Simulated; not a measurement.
**A series of single points on AlGaN2**

System: AlGaN2 (Pm, 4 atoms in the cell).
Method: DFT PBE, scalar-relativistic, plane waves, PAW, no spin polarisation.

The 6 runs differ only in the geometry, by a strain of the cell at fixed fractional positions. Against run 3, the strain is εxx = η and εyy = η. The structure derives from a Materials Project entry.

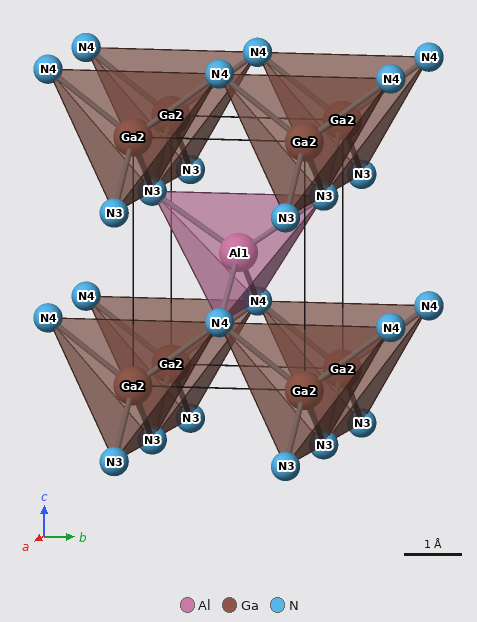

Figure 1. The structure of run 3 (polyhedral view of the cell of the calculation, seen slightly off an axis; polyhedra are completed across the faces of the cell; atoms are numbered from 1 in the order of the input).

## Input of run 3
```yaml
crystal:
  lattice:
    - [3.1261724437, 0.0, 0.0]
    - [0.0, 3.1261724437, 0.0]
    - [0.0, 0.0, 4.4628929242]
  atoms:
    - { symbol: Al, position: [0.4842187209, 0.5, 0.5] }
    - { symbol: Ga, position: [0.0086119055, 0.0, 0.0] }
    - { symbol: "N", position: [0.5009509299, 0.0, 0.738273925] }
    - { symbol: "N", position: [-0.0134193168, 0.5, 0.261726075] }
basis:
  ecutwfc: 520.0
kpoints:
  mp_grid: { grid: [8, 8, 6] }
hamiltonian:
  xc: pbe
  pseudopotentials: { kind: paw }
scf:
  occupations: { method: gaussian, width: 0.05 }
output:
  forces: true
  stress: true
  eigenvalues: true
```

Command:
```bash
dft run input.yaml --threads 1 --pin off --max-ram 2048MiB --backend cpu --events-out ev --progress --plain --runs-dir out
```

Lattice vectors (Å) and fractional positions of run 3:
```
   3.126172    0.000000    0.000000
   0.000000    3.126172    0.000000
   0.000000    0.000000    4.462893
Al  0.484219  0.500000  0.500000
Ga  0.008612  0.000000  0.000000
N   0.500951  0.000000  0.738274
N  -0.013419  0.500000  0.261726
```

Run 4 differs from it as follows:
```diff
-    - [3.1261724437, 0.0, 0.0]
-    - [0.0, 3.1261724437, 0.0]
+    - [3.1683109797, 0.0, 0.0]
+    - [0.0, 3.1683109797, 0.0]
```

## Results, with one run withheld

```csv
run,strain parameter η (%),"free energy per atom, from the lowest run given (meV)",pressure (GPa),gap on the mesh (eV)
1,−2.7060,44.66,17.58,3.17
2,−1.3581,16.38,11.04,2.99
3,0.0000,0.05,5.17,2.81
4,1.3479,?,?,?
5,2.6959,0.00,−4.60,2.46
6,5.4018,37.47,−12.28,2.12
```

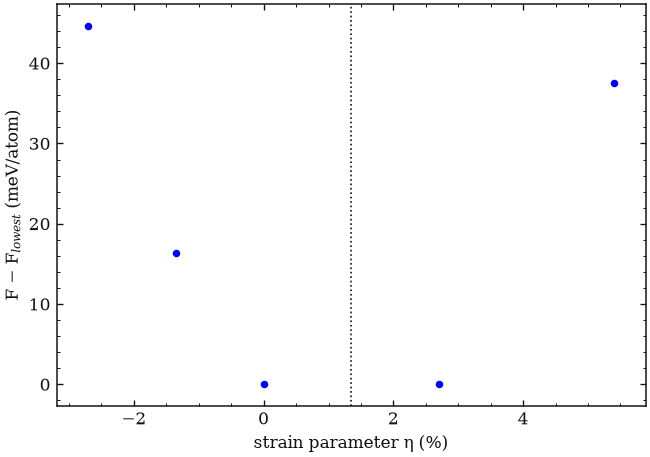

Figure 2. Free energy per atom of the runs given; the dotted line marks run 4.

Estimate the energy of run 4 from the others.

A cubic polynomial in the coordinate, fitted to the 5 runs given, misses them by at most 0.02 meV per atom. With x = η − 0.8067, it reads F = −4.3038 − 2.9933 x + 2.9051 x² − 0.059923 x³ (meV per atom). At run 4 it gives −5.08 meV per atom, and the run itself gives −5.05. The fit has its minimum at η = 1.3304 %. The gap on the mesh goes, without turning, from 3.17 eV in run 1 to 2.12 eV in run 6; run 4 has 2.64 eV. These are gaps of this functional on this mesh, which can miss the band edges; they aren't the measured gap.

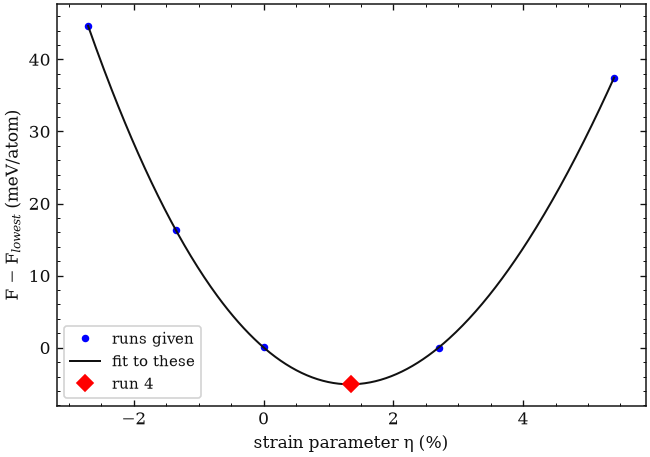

Figure 3. The fit and the withheld run.

## Output, shortened to warnings, some set-up lines, iterations and results (run 4)
```
Basis set: ecut = 520 eV, 1229 PW (Γ), exchange–correlation on 48×48×72 points (8 copies of the dense FFT grid, shifted against one another)
Symmetry: 2 space group operations
k-points: 130 of 384 (time reversal used)
Initial density: superposition of atomic densities (neutral atoms: chi_scale 0, normalization atom), corrected by the library's trained network
[...]
SCF iter   1: F=—  HF=-5092.104832 eV  |F-HF|=—  |Δ(HF+E_count)|=         —  Δρ=1.12e-3  dr2=3.60e-4  ethr=1.77e-3  ⟨swp⟩=5.3  Hψ=10943  notcnv=0
SCF iter   2: F=—  HF=-5092.105321 eV  |F-HF|=—  |Δ(HF+E_count)|=   4.89e-4  Δρ=5.00e-4  dr2=3.37e-5  ethr=1.39e-6  ⟨swp⟩=2.0  Hψ=4917  notcnv=0
SCF iter   3: F=—  HF=-5092.105453 eV  |F-HF|=—  |Δ(HF+E_count)|=   1.32e-4  Δρ=1.77e-4  dr2=3.70e-6  ethr=1.30e-7  ⟨swp⟩=2.1  Hψ=3191  notcnv=0
SCF iter   4: F=—  HF=-5092.105465 eV  |F-HF|=—  |Δ(HF+E_count)|=   1.20e-5  Δρ=2.72e-5  dr2=9.89e-8  ethr=1.42e-8  ⟨swp⟩=2.3  Hψ=3784  notcnv=0
SCF iter   5: F=-5092.105465 eV  HF=-5092.105465 eV  |F-HF|=9.59e-8  |Δ(HF+E_count)|=   2.93e-7  Δρ=1.54e-5  dr2=4.85e-8  ethr=3.80e-10  ⟨swp⟩=2.0  Hψ=3900  notcnv=0
SCF iter   6: F=-5092.105465 eV  HF=-5092.105465 eV  |F-HF|=7.64e-11  |Δ(HF+E_count)|=   3.47e-8  Δρ=2.42e-6  dr2=8.72e-10  ethr=1.87e-10  ⟨swp⟩=2.3  Hψ=8191  notcnv=0
SCF 1 converged in 6 iterations: F = -5092.105465 eV  dr2 = 8.72e-10
SCF converged after 6 iterations
Free energy (F): -5092.105465 eV
Harris-Foulkes:  -5092.105465 eV  (|F-HF|=7.64e-11)
Internal energy: -5092.105465 eV  (E = F + TS)
E sigma→0 (E₀):  -5092.105465 eV
Fermi energy:    9.401585 eV
--- Per-component energies (eV) ---
  E_band       = -6.053050
  E_kinetic    = 404.140007
  E_local      = -2486.177537  (includes V_loc(G=0)·N_el)
  E_nonlocal   = 530.121494
  E_hartree    = 1124.088669
  E_xc         = -229.870516
  E_vxc        = -241.098977  (∫ρ·V_xc dr)
  E_paw        = -2715.712133  (= ΣΔE_a)
  E_vpaw       = -461.215327  (= ΣTr[D̂ρ^β])
  E_aug_tail   = 0.000006  (compensation charges beyond the density's cutoff)
  E_ewald      = -1718.695455
  E_smearing   = -0.000000  (= −TS)
  E_closure    = -0.000000  (closes the sum)
  Σ components = -5092.105465   (vs F -5092.105465, Δ=0.00e0)
--- Forces (eV/Å), atoms counted from 1 ---
  atom   1  Al     0.30978793     0.00000000     0.00716337
  atom   2  Ga    -0.43738069     0.00000000     0.02499653
  atom   3  N     -0.00994954     0.00000000    -0.01787913
  atom   4  N      0.13754688     0.00000000    -0.01428006
  max |Σ_I F_I| component: 4.59e-6 eV/Å
--- Stress (GPa, compression-positive) ---
       -0.064830       0.000000      -0.583268
        0.000000      -0.061350       0.000000
       -0.583248       0.000000       0.106627
  P = ⅓ Tr σ = -0.0065 GPa (-0.065 kbar)
```

Cost: 6 timed runs behind this (PBE single point; inputs of 4 atoms) needed 18 to 24 s of wall time each (median 20 s), on one thread of Arm Neoverse N1. The hosts were shared, and the program was a development build.
